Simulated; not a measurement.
**Geometry relaxation, with input and output: C₂H₄BF**

C₂H₄BF, computed with RKS PBE-D4/def2-SVP.

Figures and captions count atoms from 1; the log counts them from 0 in places.

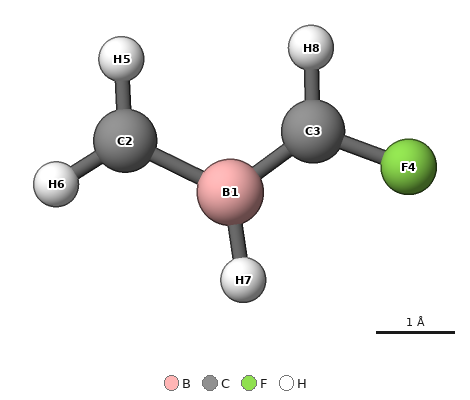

*The input geometry (ball-and-stick view, seen on its broad side; atoms are numbered from 1 in the order of the input).*

**Results in brief**

| quantity | value |
| --- | --- |
| outcome | converged |
| total energy | −5519.2724 eV |
| mean-field energy | −5519.1655 eV |
| dispersion energy | −0.1068 eV |
| SCF solution under orbital rotations | stable |
| largest force (length of the vector) at the end | 0.023 eV/Å |
| dipole moment | 1.90 D |
| hardware | 2 threads of Arm Neoverse V1, 23 GiB of memory available, shared host |
| wall time | 8.5 s (CPU time 15 s) |
| peak memory | 0.13 GiB |

**The input**
```yaml
crystal:
  periodic: [false, false, false]
  atoms:
    - {symbol: B, position_ang: [0.331954, 0.103301, 0.446706]}
    - {symbol: C, position_ang: [-0.541746, 1.161723, -0.209657]}
    - {symbol: C, position_ang: [0.303077, -1.126351, -0.068816]}
    - {symbol: F, position_ang: [1.016180, -2.133903, 0.411061]}
    - {symbol: H, position_ang: [-1.136579, 0.890677, -1.044108]}
    - {symbol: H, position_ang: [-0.569348, 2.159688, 0.146579]}
    - {symbol: H, position_ang: [1.013642, 0.288960, 1.354082]}
    - {symbol: H, position_ang: [-0.298368, -1.425629, -0.922215]}
basis:
  gaussian: {orbitals: def2-SVP}
hamiltonian: {xc: pbe, dispersion: d4}
relax: {f_tol: 0.03, max_steps: 250}
```

Command:
```bash
dft run in.yaml --threads 2 --pin off --events-out ev --progress --plain --max-ram 4352MiB
```

**The program's output**
```
Functional definition: PBE
  name "PBE"
  cite "Perdew, Burke & Ernzerhof, Phys. Rev. Lett. 77, 3865 (1996) doi:10.1103/PhysRevLett.77.3865"
  parent pbe
  parameter kappa = 0.804
  parameter beta = 0.06672455060314922
  exchange = pbe_x(kappa = kappa, mu = beta*pi^2/3)
  correlation = pbe_c(beta = beta)
850 factors; their error is unknown
mean field evaluation 1: about -5510.7287 eV, gradient 5.1e1 eV
mean field evaluation 2: about -5495.1867 eV, gradient 8.6e1 eV
mean field evaluation 4: about -5516.9889 eV, gradient 2.0e1 eV
mean field evaluation 8: about -5518.3734 eV, gradient 6.7e-2 eV
mean field evaluation 16: about -5518.3363 eV, gradient 2.0e-5 eV
mean field -5518.33632979 eV, -202.7951196571 hartree, gradient 2.0e-5 eV, S^2 0.000000; 0 other end points of the search recorded, 0 dependent functions left out
the calculation of the forces begins
reference -5518.33635745 eV, -202.7951206736 hartree; 15, 15 occupied and 61, 61 virtual orbitals, 850 factors
relax step   1: F+E_penalty+E_count = -5518.44432416 eV  Δ(F+E_penalty+E_count) = +0.000e0 eV  max|allowed force component| = 7.748e0 eV/Å  Δτ_max = 0.0000 Å  (27 SCF iters, accepted)
these checks for a lower state are left out or cut short: starts, cluster_reference, orbital_swaps, neighbouring_geometries, increment
850 factors; their error is unknown
mean field -5519.06198306 eV, -202.8217869228 hartree, gradient 1.5e-5 eV, S^2 0.000000; 0 other end points of the search recorded, 0 dependent functions left out
the calculation of the forces begins
reference -5519.06201082 eV, -202.8217879430 hartree; 15, 15 occupied and 61, 61 virtual orbitals, 850 factors
relax step   2: F+E_penalty+E_count = -5519.16893284 eV  Δ(F+E_penalty+E_count) = -7.246e-1 eV  max|allowed force component| = 2.154e0 eV/Å  Δτ_max = 0.1139 Å  (30 SCF iters, accepted)
these checks for a lower state are left out or cut short: starts, cluster_reference, orbital_swaps, neighbouring_geometries, increment
850 factors; their error is unknown
mean field -5519.15944490 eV, -202.8253685795 hartree, gradient 2.0e-5 eV, S^2 0.000000; 0 other end points of the search recorded, 0 dependent functions left out
the calculation of the forces begins
reference -5519.15947252 eV, -202.8253695946 hartree; 15, 15 occupied and 61, 61 virtual orbitals, 850 factors
relax step   3: F+E_penalty+E_count = -5519.26618682 eV  Δ(F+E_penalty+E_count) = -9.725e-2 eV  max|allowed force component| = 4.250e-1 eV/Å  Δτ_max = 0.0730 Å  (31 SCF iters, accepted)
these checks for a lower state are left out or cut short: starts, cluster_reference, orbital_swaps, neighbouring_geometries, increment
850 factors; their error is unknown
mean field evaluation 32: about -5519.1954 eV, gradient 1.5e0 eV
mean field -5519.16503165 eV, -202.8255738888 hartree, gradient 2.2e-5 eV, S^2 0.000000; 0 other end points of the search recorded, 0 dependent functions left out
the calculation of the forces begins
reference -5519.16505918 eV, -202.8255749006 hartree; 15, 15 occupied and 61, 61 virtual orbitals, 850 factors
relax step   4: F+E_penalty+E_count = -5519.27181111 eV  Δ(F+E_penalty+E_count) = -5.624e-3 eV  max|allowed force component| = 7.804e-2 eV/Å  Δτ_max = 0.0243 Å  (31 SCF iters, accepted)
these checks for a lower state are left out or cut short: starts, cluster_reference, orbital_swaps, neighbouring_geometries, increment
850 factors; their error is unknown
mean field -5519.16505265 eV, -202.8255746603 hartree, gradient 6.4e-5 eV, S^2 0.000000; 0 other end points of the search recorded, 0 dependent functions left out
the calculation of the forces begins
reference -5519.16508018 eV, -202.8255756721 hartree; 15, 15 occupied and 61, 61 virtual orbitals, 850 factors
relax step   5: F+E_penalty+E_count = -5519.27183432 eV  Δ(F+E_penalty+E_count) = -2.321e-5 eV  max|allowed force component| = 7.899e-2 eV/Å  Δτ_max = 0.0008 Å  (19 SCF iters, accepted)
these checks for a lower state are left out or cut short: starts, cluster_reference, orbital_swaps, neighbouring_geometries, increment
850 factors; their error is unknown
mean field -5519.16467258 eV, -202.8255606930 hartree, gradient 2.2e-5 eV, S^2 0.000000; 0 other end points of the search recorded, 0 dependent functions left out
the calculation of the forces begins
reference -5519.16470005 eV, -202.8255617027 hartree; 15, 15 occupied and 61, 61 virtual orbitals, 850 factors
relax step   6: F+E_penalty+E_count = -5519.27153861 eV  Δ(F+E_penalty+E_count) = +2.957e-4 eV  max|allowed force component| = 8.348e-2 eV/Å  Δτ_max = 0.0173 Å  (31 SCF iters, rejected (line search))
these checks for a lower state are left out or cut short: starts, cluster_reference, orbital_swaps, neighbouring_geometries, increment
850 factors; their error is unknown
mean field -5519.16551032 eV, -202.8255914794 hartree, gradient 2.2e-5 eV, S^2 0.000000; 0 other end points of the search recorded, 0 dependent functions left out
the calculation of the forces begins
reference -5519.16553782 eV, -202.8255924902 hartree; 15, 15 occupied and 61, 61 virtual orbitals, 850 factors
relax step   7: F+E_penalty+E_count = -5519.27232540 eV  Δ(F+E_penalty+E_count) = -4.911e-4 eV  max|allowed force component| = 2.048e-2 eV/Å  Δτ_max = 0.0083 Å  (31 SCF iters, accepted)
850 factors; their error is unknown
mean field evaluation 64: about -5519.1906 eV, gradient 2.4e0 eV
```

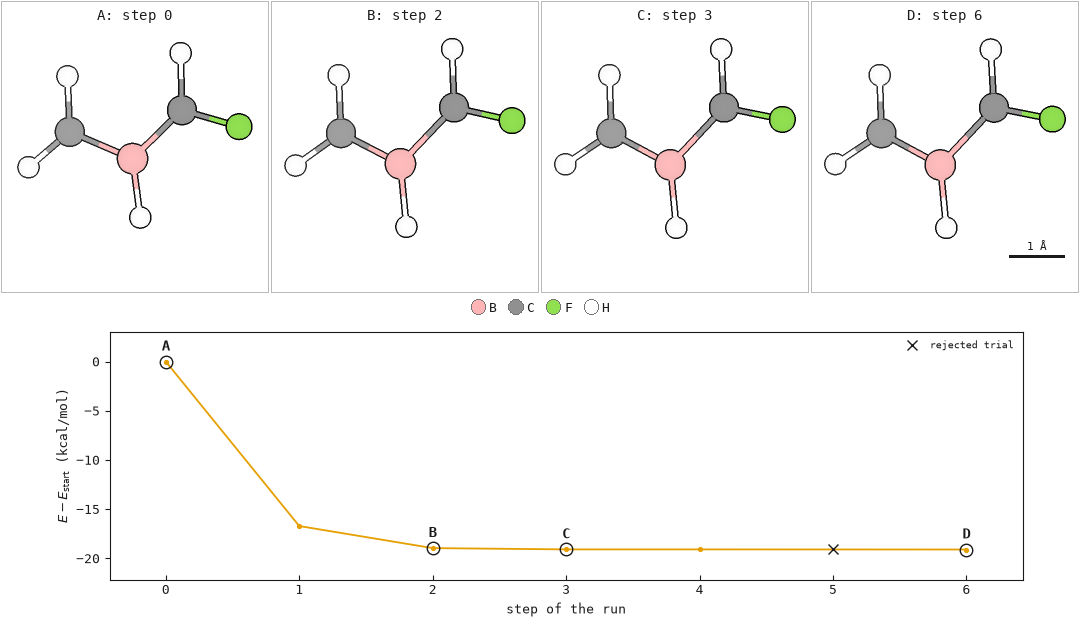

*Frames of the relaxation (ball-and-stick view, seen at a tilt) above the curves, on which the letters mark them (the first geometry is step 0 here and step 1 in the log).*

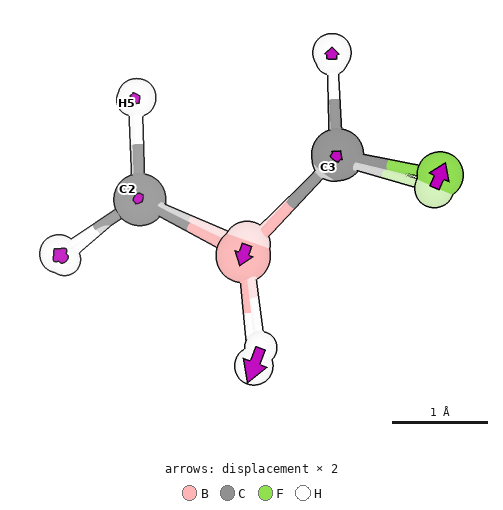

*Start (faint) and end (solid) with the displacements as pink arrows, magnified 2 times (ball-and-stick view, seen at a tilt). The two geometries are laid on each other by the best rigid fit.*

H7 moves most after the best rigid fit: 0.20 Å. Largest moves by element: H 0.20 Å, F 0.15 Å, B 0.13 Å, C 0.06 Å. Among the contacts that change: B1–C3 1.334 → 1.504 Å, B1–H7 1.150 → 1.215 Å, C2–H5 1.060 → 1.107 Å, B1–C2 1.521 → 1.487 Å. Among the angles that change: C2–B1–C3 117.5° → 110.4°, H5–C2–H6 119.4° → 112.8°, C3–B1–H7 117.8° → 122.8°. After 6 geometry steps the energy has fallen by 19.1 kcal/mol. Largest force component: 7.7 eV/Å at the start, 0.02 eV/Å at the end. The line search rejected the trial step at point 5 (counted from 0) and went back. (Atoms are counted from 1 in the order of the input.)

```
mean field -5519.16551032 eV, -202.8255914794 hartree, gradient 2.2e-5 eV, S^2 0.000000; 1 other end points of the search recorded, 0 dependent functions left out
the calculation of the forces begins
reference -5519.16553782 eV, -202.8255924902 hartree; 15, 15 occupied and 61, 61 virtual orbitals, 850 factors
Total energy: -5519.27235291 eV, -202.8295178722 hartree
Atom 0 at     0.376700     0.182850     0.532283 Å, force     0.004499    -0.002025    -0.006212 eV/Å
Atom 1 at    -0.511251     1.137387    -0.183371 Å, force    -0.006044    -0.003500     0.010169 eV/Å
Atom 2 at     0.296494    -1.180141    -0.098742 Å, force     0.008769    -0.015059     0.015417 eV/Å
Atom 3 at     0.969696    -2.240324     0.313637 Å, force    -0.008016     0.010168    -0.008152 eV/Å
Atom 4 at    -1.128277     0.840698    -1.052801 Å, force     0.006339    -0.006258    -0.001341 eV/Å
Atom 5 at    -0.633331     2.202607     0.086085 Å, force    -0.001215    -0.004199    -0.008915 eV/Å
Atom 6 at     1.082719     0.424412     1.491561 Å, force    -0.000409     0.000389    -0.000034 eV/Å
Atom 7 at    -0.333939    -1.449023    -0.975020 Å, force    -0.003923     0.020484    -0.000933 eV/Å
Dipole moment:    -0.233048    -0.067986    -0.311541 e Å
```

**Trajectory as extended XYZ (Å, eV, eV/Å), 7 frames, from step=1 to step=7**
```
8
Properties=species:S:1:pos:R:3:forces:R:3 step=1 energy=-5518.44432
B     0.3320    0.1033    0.4467   -0.9379   7.7481   1.8775
C    -0.5417    1.1617   -0.2097    1.8067  -2.3460   1.2955
C     0.3031   -1.1264   -0.0688   -0.1898  -6.5057  -2.7731
F     1.0162   -2.1339    0.4111    0.0347  -0.3702  -0.1019
H    -1.1366    0.8907   -1.0441   -1.0793  -0.1000  -1.3607
H    -0.5693    2.1597    0.1466   -0.2415   1.5984   0.3290
H     1.0136    0.2890    1.3541    0.9841   0.5905   1.4357
H    -0.2984   -1.4256   -0.9222   -0.3771  -0.6152  -0.7019
8
Properties=species:S:1:pos:R:3:forces:R:3 step=2 energy=-5519.16893
B     0.3443    0.1498    0.4801   -0.1917   2.1540   0.6060
C    -0.5298    1.1625   -0.1948    0.6175  -0.8775   0.4142
C     0.2987   -1.1723   -0.0921   -0.0439  -1.8007  -0.7564
F     1.0035   -2.1955    0.3716   -0.0771  -0.0075  -0.0976
H    -1.1438    0.8840   -1.0553   -0.3226   0.1081  -0.3532
H    -0.5876    2.2008    0.1401   -0.1631   0.4069  -0.0410
H     1.0434    0.3740    1.4238    0.2828   0.1695   0.4125
H    -0.3100   -1.4847   -0.9596   -0.1018  -0.1529  -0.1846
8
Properties=species:S:1:pos:R:3:forces:R:3 step=3 energy=-5519.26619
B     0.3652    0.1740    0.5152    0.0291   0.4105   0.1991
C    -0.5175    1.1459   -0.1857    0.0780  -0.0923   0.0538
C     0.2943   -1.1818   -0.1011    0.0473  -0.4250  -0.1111
F     0.9828   -2.2268    0.3337   -0.0598   0.0440  -0.0555
H    -1.1373    0.8617   -1.0564   -0.0266   0.0458  -0.0128
H    -0.6153    2.2073    0.1084   -0.0501  -0.0134  -0.0649
H     1.0723    0.4164    1.4757   -0.0114  -0.0136  -0.0192
H    -0.3256   -1.4782   -0.9763   -0.0065   0.0440   0.0106
8
Properties=species:S:1:pos:R:3:forces:R:3 step=4 energy=-5519.27181
B     0.3750    0.1821    0.5303    0.0121   0.0136   0.0001
C    -0.5114    1.1390   -0.1841   -0.0186   0.0131   0.0169
C     0.2955   -1.1807   -0.1007    0.0485  -0.0780   0.0482
F     0.9725   -2.2384    0.3174   -0.0400   0.0474  -0.0344
H    -1.1309    0.8457   -1.0533    0.0150  -0.0023   0.0053
H    -0.6306    2.2040    0.0898   -0.0024  -0.0212  -0.0215
H     1.0816    0.4239    1.4906   -0.0150  -0.0103  -0.0220
H    -0.3329   -1.4571   -0.9764    0.0004   0.0376   0.0075
8
Properties=species:S:1:pos:R:3:forces:R:3 step=5 energy=-5519.27183
B     0.3751    0.1822    0.5304    0.0110   0.0179   0.0004
C    -0.5114    1.1389   -0.1841   -0.0154   0.0104   0.0190
C     0.2955   -1.1805   -0.1005    0.0429  -0.0790   0.0399
F     0.9718   -2.2385    0.3170   -0.0311   0.0405  -0.0260
H    -1.1306    0.8452   -1.0533    0.0137  -0.0010   0.0048
H    -0.6308    2.2039    0.0900   -0.0033  -0.0207  -0.0224
H     1.0818    0.4243    1.4906   -0.0149  -0.0107  -0.0214
H    -0.3326   -1.4571   -0.9763   -0.0031   0.0425   0.0057
8
Properties=species:S:1:pos:R:3:forces:R:3 step=6 energy=-5519.27154 accepted=F
B     0.3797    0.1847    0.5360   -0.0565  -0.0669   0.0212
C    -0.5181    1.1323   -0.1763    0.0835   0.0520  -0.0793
C     0.2924   -1.1793   -0.0952    0.0687   0.0308  -0.0096
F     0.9684   -2.2417    0.3070   -0.0206   0.0134   0.0009
H    -1.1213    0.8340   -1.0552   -0.0239  -0.0166   0.0350
H    -0.6338    2.2021    0.0785   -0.0267  -0.0219   0.0196
H     1.0869    0.4266    1.4945   -0.0025   0.0015  -0.0059
H    -0.3355   -1.4401   -0.9757   -0.0220   0.0076   0.0183
8
Properties=species:S:1:pos:R:3:forces:R:3 step=7 energy=-5519.27232
B     0.3767    0.1829    0.5323    0.0045  -0.0020  -0.0062
C    -0.5113    1.1374   -0.1834   -0.0060  -0.0035   0.0102
C     0.2965   -1.1801   -0.0987    0.0088  -0.0151   0.0154
F     0.9697   -2.2403    0.3136   -0.0080   0.0102  -0.0082
H    -1.1283    0.8407   -1.0528    0.0063  -0.0063  -0.0013
H    -0.6333    2.2026    0.0861   -0.0012  -0.0042  -0.0089
H     1.0827    0.4244    1.4916   -0.0004   0.0004   0.0000
H    -0.3339   -1.4490   -0.9750   -0.0039   0.0205  -0.0009
```
